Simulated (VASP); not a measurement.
# Bands of CO₂ along high-symmetry lines, by element

CO₂ (space group I4̄2d, No. 122); a = 3.930 Å and c = 5.942 Å. A PBEsol calculation by VASP (8 × 8 × 8 k-points). The size of the dots shows how much of each state lies on each element, as shares of the weight projected on atoms.

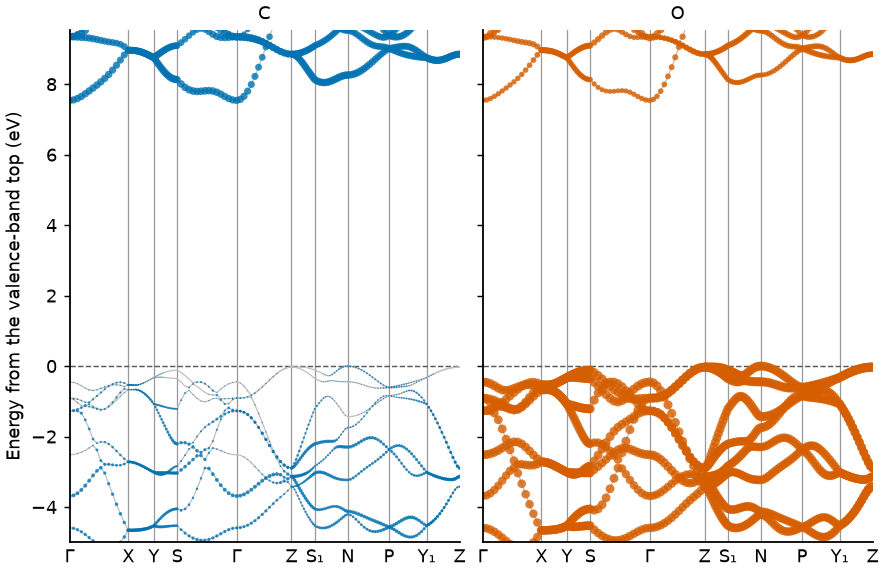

At the valence-band top, at N, 96 % of the weight lies on O and 4 % on C. At the conduction-band bottom, at Γ, 64 % of the weight lies on C and 36 % on O. Along this path the valence-band top lies at N and the conduction-band bottom at Γ. The gap between them is 7.54 eV and indirect; the smallest vertical gap is 7.99 eV, at Γ. PBEsol as a rule gives too small a gap, so the measured one is probably larger.

The run (VASP, SCF and bands, PBEsol, CO2, 6 atoms, k-mesh 8×8×8, cutoff 520 eV) took 48 s on 4 MPI ranks of AMD EPYC 9R14 (Zen 4), shared host.
